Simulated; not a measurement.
# V_O in SrO: formation energy and charge states

An O vacancy (V_O) in SrO (Fm3̄m), in a supercell of 54 atoms. The total energies were computed with HSE06. Formation energies are given under O-rich conditions. The solid line is the lowest formation energy, dotted lines continue each charge state, and the slope is the charge.

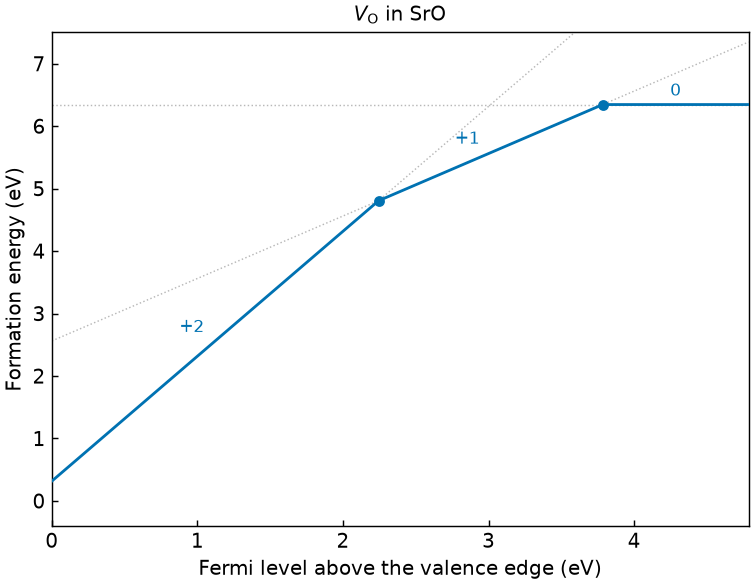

## Exercises

1. Which charge state is the lowest with the Fermi level 1.9 eV above the valence edge, and what does the defect cost there?
2. Where is the level ε(+1/0)?

## Answers

1. +2, at 4.12 eV.
2. 3.78 eV above the valence edge, which is 1.00 eV below the conduction edge.

Charge states from +2 to −1 were run. In charge state −1 carriers would sit in a band of the host, so it is left out. Charged states carry corrections for the periodic images and the potential's zero, of up to 0.36 eV. The gap is 4.79 eV in HSE06. Each limit is set by that element alone; where another compound of these elements is stable, the true range is narrower.

Measured cost of this study's runs, whether or not they are used above, all on 8 threads of Arm Neoverse V2, shared host:

| run | level | formula | atoms | charge | k-mesh | cutoff | wall time |
| --- | --- | --- | --- | --- | --- | --- | --- |
| relaxation of atoms | HSE06, spin-polarised | Sr27O26 | 53 | -1 | 1×1×1 | 420 eV | 5.6 min |
| relaxation of atoms | HSE06 | Sr27O26 | 53 | 0 | 1×1×1 | 420 eV | 1.8 min |
| relaxation of atoms | HSE06, spin-polarised | Sr27O26 | 53 | +1 | 1×1×1 | 420 eV | 3.6 min |
| relaxation of atoms | HSE06 | Sr27O26 | 53 | +2 | 1×1×1 | 420 eV | 1.8 min |
| SCF and fields at the nuclei, from a saved state | HSE06, spin-polarised | Sr27O26 | 53 | -1 | 1×1×1 | 420 eV | 7.9 min |
| SCF, from a saved state | HSE06 | Sr27O26 | 53 | 0 | 1×1×1 | 420 eV | 1.9 min |
| SCF and fields at the nuclei, from a saved state | HSE06, spin-polarised | Sr27O26 | 53 | +1 | 1×1×1 | 420 eV | 4.8 min |
| SCF, from a saved state | HSE06 | Sr27O26 | 53 | +2 | 1×1×1 | 420 eV | 2 min |
| SCF and bands | HSE06 | SrO | 2 | 0 | 3×3×3 | 420 eV | 3.3 min |
| place-levels (post-processing) | HSE06 | Sr27O26 | 53 | 0 | – | – | 0.19 s |

Each time is that of one step. Some steps read the files of earlier runs, which need not all be listed here.
